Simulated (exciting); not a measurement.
# Zn (Im-3m) in exciting: equation of state

How stiff is Zn in PBE, and what volume does it want? The cell is scaled to several volumes.

All numbers are computed with exciting sodium; they aren't measurements. Logs are shortened: lines on timing, memory, paths and dates and some standing lists are left out, and cuts for length are marked.

## Step 1: Starting point

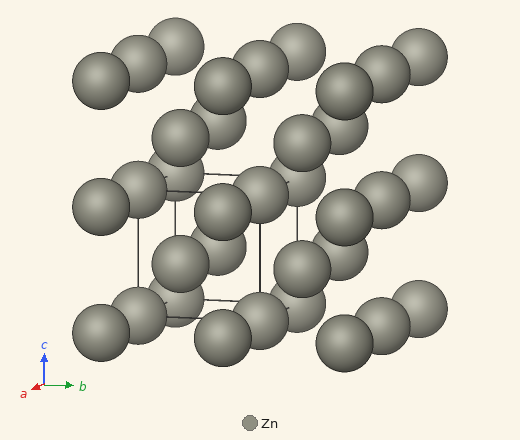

The structure, seen slightly off an axis (zinc grey).

This isn't the form of Zn at room conditions, which is hcp.

## Step 2: Equation of state, PBE, 14.52 Å³/atom (volume scaled by 0.94)

input.xml reads:

```xml
<input>
  <title>Zn</title>
  <structure speciespath="./" tshift="false">
    <crystal scale="1">
      <basevect>-2.904521996851 2.904521996851 2.904521996851</basevect>
      <basevect>2.904521996851 -2.904521996851 2.904521996851</basevect>
      <basevect>2.904521996851 2.904521996851 -2.904521996851</basevect>
    </crystal>
    <species speciesfile="Zn.xml" rmt="2">
      <atom coord="0.000000000000 0.000000000000 0.000000000000"/>
    </species>
  </structure>
  <groundstate do="fromscratch" ngridk="12 12 12" rgkmax="8" gmaxvr="14" lmaxapw="10" lmaxmat="10" lmaxvr="8" xctype="GGA_PBE" stype="Fermi Dirac" swidth="0.00183747" nempty="8" ValenceRelativity="iora*" epsengy="1e-06" epspot="1e-06" maxscl="80" outputlevel="normal"/>
</input>
```

Potentials or basis: all-electron LAPW+lo, shipped species files, valence relativity iora*.

Launch:

```
$ OMP_NUM_THREADS=1 exciting_smp
```

INFO.OUT:

```text
================================================================================
EXCITING SODIUM started
[... 10 lines left out ...]

 Lattice vectors (cartesian) :
     -2.9045219969      2.9045219969      2.9045219969
      2.9045219969     -2.9045219969      2.9045219969
      2.9045219969      2.9045219969     -2.9045219969

 Reciprocal lattice vectors (cartesian) :
     -0.0000000000      1.0816212296      1.0816212296
      1.0816212296     -0.0000000000      1.0816212296
      1.0816212296      1.0816212296     -0.0000000000

 Unit cell volume                           :      98.0130718983
 Brillouin zone volume                      :       2.5307870536

 Species :    1 (Zn)
     parameters loaded from                 :    Zn.xml
     name                                   :    zinc
     nuclear charge                         :     -30.00000000
     electronic charge                      :      30.00000000
     atomic mass                            :  119198.67800000
     muffin-tin radius                      :       2.00000000
     # of radial points in muffin-tin       :     350

     atomic positions (lattice) :
[... 7 lines left out ...]
 Number of crystal symmetries               :      48

 k-point grid                               :      12   12   12
 Total number of k-points                   :      72
 k-point set is reduced with crystal symmetries

 R^MT_min * |G+k|_max (rgkmax)              :       8.00000000
 Species with R^MT_min                      :       1 (Zn)
 Maximum |G+k| for APW functions            :       4.00000000
 Maximum |G| for potential and density      :      14.00000000

 G-vector grid sizes                        :      24    24    24
 Total number of G-vectors                  :    4537

 Maximum angular momentum used for
     APW functions                          :      10
     computing H and O matrix elements      :      10
     potential and density                  :       8
     inner part of muffin-tin               :       2

 Total nuclear charge                       :     -30.00000000
 Total electronic charge                    :      30.00000000
 Total core charge                          :      12.00000000
 Total valence charge                       :      18.00000000

 Number of empty states                     :       8
 Total number of valence states             :      18

 Maximum Hamiltonian size                   :     128
 Maximum number of plane-waves              :     116
 Total number of local-orbitals             :      12

 Exchange-correlation type                  :      20
[... 23 lines left out ...]
+ SCF iteration number :    1                                                  +
++++++++++++++++++++++++++++++++++++++++++++++++++++++++++++++++++++++++++++++++
 Total energy                               :     -1791.99019475
 _______________________________________________________________
 Fermi energy                               :         0.31057499
 Kinetic energy                             :      1831.47647132
 Coulomb energy                             :     -3551.94815668
 Exchange energy                            :       -70.06296616
 Correlation energy                         :        -1.45554323

 DOS at Fermi energy (states/Ha/cell)       :        12.87316900

 Electron charges :
     core                                   :        12.00000000
     core leakage                           :         0.00087361
     valence                                :        18.00000000
     interstitial                           :         1.94124260
     charge in muffin-tin spheres :
                  atom     1    Zn          :        28.05875740
     total charge in muffin-tins            :        28.05875740
     total charge                           :        30.00000000

++++++++++++++++++++++++++++++++++++++++++++++++++++++++++++++++++++++++++++++++
+ SCF iteration number :    2                                                  +
++++++++++++++++++++++++++++++++++++++++++++++++++++++++++++++++++++++++++++++++
 Total energy                               :     -1795.37607875
 _______________________________________________________________
 Fermi energy                               :         0.30047224
 Kinetic energy                             :      1829.90600759
 Coulomb energy                             :     -3553.62261380
 Exchange energy                            :       -70.20268436
 Correlation energy                         :        -1.45678818

 DOS at Fermi energy (states/Ha/cell)       :        14.06244600

 Electron charges :
     core                                   :        12.00000000
     core leakage                           :         0.00085198
     valence                                :        18.00000000
     interstitial                           :         1.89505508
     charge in muffin-tin spheres :
                  atom     1    Zn          :        28.10494492
     total charge in muffin-tins            :        28.10494492
     total charge                           :        30.00000000

 RMS change in effective potential (target) :  0.519111E-01  ( 0.100000E-05)
 Absolute change in total energy   (target) :   3.38588      ( 0.100000E-05)
 Charge distance                   (target) :  0.562061E-02  ( 0.100000E-04)

++++++++++++++++++++++++++++++++++++++++++++++++++++++++++++++++++++++++++++++++
+ SCF iteration number :    3                                                  +
++++++++++++++++++++++++++++++++++++++++++++++++++++++++++++++++++++++++++++++++
 Total energy                               :     -1795.82817820
 _______________________________________________________________
 Fermi energy                               :         0.29569658
 Kinetic energy                             :      1829.55577310
 Coulomb energy                             :     -3553.70993172
 Exchange energy                            :       -70.21708742
 Correlation energy                         :        -1.45693215

 DOS at Fermi energy (states/Ha/cell)       :        14.32426195

 Electron charges :
     core                                   :        12.00000000
     core leakage                           :         0.00084808
     valence                                :        18.00000000
     interstitial                           :         1.88743659
     charge in muffin-tin spheres :
                  atom     1    Zn          :        28.11256341
     total charge in muffin-tins            :        28.11256341
     total charge                           :        30.00000000
[... 221 lines left out ...]
++++++++++++++++++++++++++++++++++++++++++++++++++++++++++++++++++++++++++++++++
+ SCF iteration number :   12                                                  +
++++++++++++++++++++++++++++++++++++++++++++++++++++++++++++++++++++++++++++++++
 Total energy                               :     -1796.10838365
 _______________________________________________________________
 Fermi energy                               :         0.28396087
 Kinetic energy                             :      1829.05464116
 Coulomb energy                             :     -3553.49085937
 Exchange energy                            :       -70.21521060
 Correlation energy                         :        -1.45695485

 DOS at Fermi energy (states/Ha/cell)       :        14.55830679

 Electron charges :
     core                                   :        12.00000000
     core leakage                           :         0.00084330
     valence                                :        18.00000000
     interstitial                           :         1.88192657
     charge in muffin-tin spheres :
                  atom     1    Zn          :        28.11807343
     total charge in muffin-tins            :        28.11807343
     total charge                           :        30.00000000

 RMS change in effective potential (target) :  0.904517E-09  ( 0.100000E-05)
 Absolute change in total energy   (target) :  0.494217E-06  ( 0.100000E-05)
 Charge distance                   (target) :  0.846229E-09  ( 0.100000E-04)

++++++++++++++++++++++++++++++++++++++++++++++++++++++++++++++++++++++++++++++++
+ SCF iteration number :   13                                                  +
++++++++++++++++++++++++++++++++++++++++++++++++++++++++++++++++++++++++++++++++
 Total energy                               :     -1796.10838286
 _______________________________________________________________
 Fermi energy                               :         0.28396085
 Kinetic energy                             :      1829.05464127
 Coulomb energy                             :     -3553.49085873
 Exchange energy                            :       -70.21521055
 Correlation energy                         :        -1.45695485

 DOS at Fermi energy (states/Ha/cell)       :        14.55832613

 Electron charges :
     core                                   :        12.00000000
     core leakage                           :         0.00084330
     valence                                :        18.00000000
     interstitial                           :         1.88192660
     charge in muffin-tin spheres :
                  atom     1    Zn          :        28.11807340
     total charge in muffin-tins            :        28.11807340
     total charge                           :        30.00000000

 RMS change in effective potential (target) :  0.113130E-07  ( 0.100000E-05)
 Absolute change in total energy   (target) :  0.788370E-06  ( 0.100000E-05)
 Charge distance                   (target) :  0.202650E-08  ( 0.100000E-04)

++++++++++++++++++++++++++++++++++++++++++++++++++++++++++++++++++++++++++++++++
| Convergency criteria checked for the last 2 iterations                       +
| Convergence targets achieved. Performing final SCF iteration                 +
++++++++++++++++++++++++++++++++++++++++++++++++++++++++++++++++++++++++++++++++
 Total energy                               :     -1796.10838388
 _______________________________________________________________
 Fermi energy                               :         0.28396087
 Kinetic energy                             :      1829.05464110
 Coulomb energy                             :     -3553.49085952
 Exchange energy                            :       -70.21521061
 Correlation energy                         :        -1.45695485

 DOS at Fermi energy (states/Ha/cell)       :        14.55830717

 Electron charges :
     core                                   :        12.00000000
     core leakage                           :         0.00084330
     valence                                :        18.00000000
     interstitial                           :         1.88192657
     charge in muffin-tin spheres :
                  atom     1    Zn          :        28.11807343
     total charge in muffin-tins            :        28.11807343
     total charge                           :        30.00000000

++++++++++++++++++++++++++++++++++++++++++++++++++++++++++++++++++++++++++++++++
[... 12 lines left out ...]
| EXCITING SODIUM stopped                                                      =
================================================================================
```

It took 26 s on 1 thread of AMD EPYC 7R43 (Zen 3), shared host; peak memory 0.09 GiB.

What came out:

| Item | Value |
| --- | --- |
| Free energy | -48874.6028 eV |
| Band gap on the k mesh | none (metal or under the smearing width) |
| All electrons inside the program's atomic spheres | Zn 28.12 (radii Zn 2.0 bohr) |

Caveat: rgkmax is low for these elements, so energy differences scatter by about 1 meV per atom; the log's total energy holds no entropy term; the free energy is that total less TS from the occupations.

## Step 3: Equation of state, PBE, 14.83 Å³/atom (volume scaled by 0.96)

Edit input.xml of step 2 so:

```diff
@@ -4,5 +4,5 @@
     <crystal scale="1">
-      <basevect>-2.904521996851 2.904521996851 2.904521996851</basevect>
-      <basevect>2.904521996851 -2.904521996851 2.904521996851</basevect>
-      <basevect>2.904521996851 2.904521996851 -2.904521996851</basevect>
+      <basevect>-2.924977050993 2.924977050993 2.924977050993</basevect>
+      <basevect>2.924977050993 -2.924977050993 2.924977050993</basevect>
+      <basevect>2.924977050993 2.924977050993 -2.924977050993</basevect>
     </crystal>
```

Potentials or basis: all-electron LAPW+lo, shipped species files, valence relativity iora*.

Launch:

```
$ OMP_NUM_THREADS=1 exciting_smp
```

It took 25 s on 1 thread of AMD EPYC 7R43 (Zen 3), shared host; peak memory 0.1 GiB.

It converged, with:

```yaml
Free_energy: -48874.6082 eV
Band_gap_on_the_k_mesh: none (metal or under the smearing width)
All_electrons_inside_the_program's_atomic_spheres: Zn 28.11 (radii Zn 2.0 bohr)
```

Caveat: rgkmax is low for these elements, so energy differences scatter by about 1 meV per atom; the log's total energy holds no entropy term; the free energy is that total less TS from the occupations.

## Step 4: Equation of state, PBE, 15.14 Å³/atom (volume scaled by 0.98)

Edit input.xml of step 3 so:

```diff
@@ -4,5 +4,5 @@
     <crystal scale="1">
-      <basevect>-2.924977050993 2.924977050993 2.924977050993</basevect>
-      <basevect>2.924977050993 -2.924977050993 2.924977050993</basevect>
-      <basevect>2.924977050993 2.924977050993 -2.924977050993</basevect>
+      <basevect>-2.945149943892 2.945149943892 2.945149943892</basevect>
+      <basevect>2.945149943892 -2.945149943892 2.945149943892</basevect>
+      <basevect>2.945149943892 2.945149943892 -2.945149943892</basevect>
     </crystal>
```

Launch:

```
$ OMP_NUM_THREADS=1 exciting_smp
```

Run time: 25 s. Hardware: 1 thread of AMD EPYC 7R43 (Zen 3), shared host; peak memory 0.1 GiB.

Results (log left out):

```
Free energy                                       : -48874.6111 eV
Band gap on the k mesh                            : none (metal or under the smearing width)
All electrons inside the program's atomic spheres : Zn 28.10 (radii Zn 2.0 bohr)
```

Caveat: rgkmax is low for these elements, so energy differences scatter by about 1 meV per atom; the log's total energy holds no entropy term; the free energy is that total less TS from the occupations.

## Step 5: Equation of state, PBE, 15.45 Å³/atom

Edit input.xml of step 4 so:

```diff
@@ -4,5 +4,5 @@
     <crystal scale="1">
-      <basevect>-2.945149943892 2.945149943892 2.945149943892</basevect>
-      <basevect>2.945149943892 -2.945149943892 2.945149943892</basevect>
-      <basevect>2.945149943892 2.945149943892 -2.945149943892</basevect>
+      <basevect>-2.965050209404 2.965050209404 2.965050209404</basevect>
+      <basevect>2.965050209404 -2.965050209404 2.965050209404</basevect>
+      <basevect>2.965050209404 2.965050209404 -2.965050209404</basevect>
     </crystal>
```

Launch:

```
$ OMP_NUM_THREADS=1 exciting_smp
```

Wall time 28 s (1 thread of AMD EPYC 7R43 (Zen 3), shared host); peak memory 0.1 GiB.

It converged, with:

| Quantity | Value |
| --- | --- |
| Free energy | -48874.6104 eV |
| Band gap on the k mesh | none (metal or under the smearing width) |
| All electrons inside the program's atomic spheres | Zn 28.10 (radii Zn 2.0 bohr) |

Caveat: rgkmax is low for these elements, so energy differences scatter by about 1 meV per atom; the log's total energy holds no entropy term; the free energy is that total less TS from the occupations.

## Step 6: Equation of state, PBE, 15.76 Å³/atom (volume scaled by 1.02)

Edit input.xml of step 5 so:

```diff
@@ -4,5 +4,5 @@
     <crystal scale="1">
-      <basevect>-2.965050209404 2.965050209404 2.965050209404</basevect>
-      <basevect>2.965050209404 -2.965050209404 2.965050209404</basevect>
-      <basevect>2.965050209404 2.965050209404 -2.965050209404</basevect>
+      <basevect>-2.984686875697 2.984686875697 2.984686875697</basevect>
+      <basevect>2.984686875697 -2.984686875697 2.984686875697</basevect>
+      <basevect>2.984686875697 2.984686875697 -2.984686875697</basevect>
     </crystal>
```

Potentials or basis: all-electron LAPW+lo, shipped species files, valence relativity iora*.

Launch:

```
$ OMP_NUM_THREADS=1 exciting_smp
```

Run time: 32 s. Hardware: 1 thread of AMD EPYC 7R43 (Zen 3), shared host; peak memory 0.1 GiB.

It converged, with:

```yaml
Free_energy: -48874.6091 eV
Band_gap_on_the_k_mesh: none (metal or under the smearing width)
All_electrons_inside_the_program's_atomic_spheres: Zn 28.09 (radii Zn 2.0 bohr)
```

Caveat: rgkmax is low for these elements, so energy differences scatter by about 1 meV per atom; the log's total energy holds no entropy term; the free energy is that total less TS from the occupations.

## Step 7: Equation of state, PBE, 16.07 Å³/atom (volume scaled by 1.04)

Edit input.xml of step 6 so:

```diff
@@ -4,5 +4,5 @@
     <crystal scale="1">
-      <basevect>-2.984686875697 2.984686875697 2.984686875697</basevect>
-      <basevect>2.984686875697 -2.984686875697 2.984686875697</basevect>
-      <basevect>2.984686875697 2.984686875697 -2.984686875697</basevect>
+      <basevect>-3.004068502473 3.004068502473 3.004068502473</basevect>
+      <basevect>3.004068502473 -3.004068502473 3.004068502473</basevect>
+      <basevect>3.004068502473 3.004068502473 -3.004068502473</basevect>
     </crystal>
```

Launch:

```
$ OMP_NUM_THREADS=1 exciting_smp
```

It took 29 s on 1 thread of AMD EPYC 7R43 (Zen 3), shared host; peak memory 0.1 GiB.

The run converged. Its results:

| Item | Value |
| --- | --- |
| Free energy | -48874.6048 eV |
| Band gap on the k mesh | none (metal or under the smearing width) |
| All electrons inside the program's atomic spheres | Zn 28.09 (radii Zn 2.0 bohr) |

Caveat: rgkmax is low for these elements, so energy differences scatter by about 1 meV per atom; the log's total energy holds no entropy term; the free energy is that total less TS from the occupations.

(Part 1 of 2 ends here.)
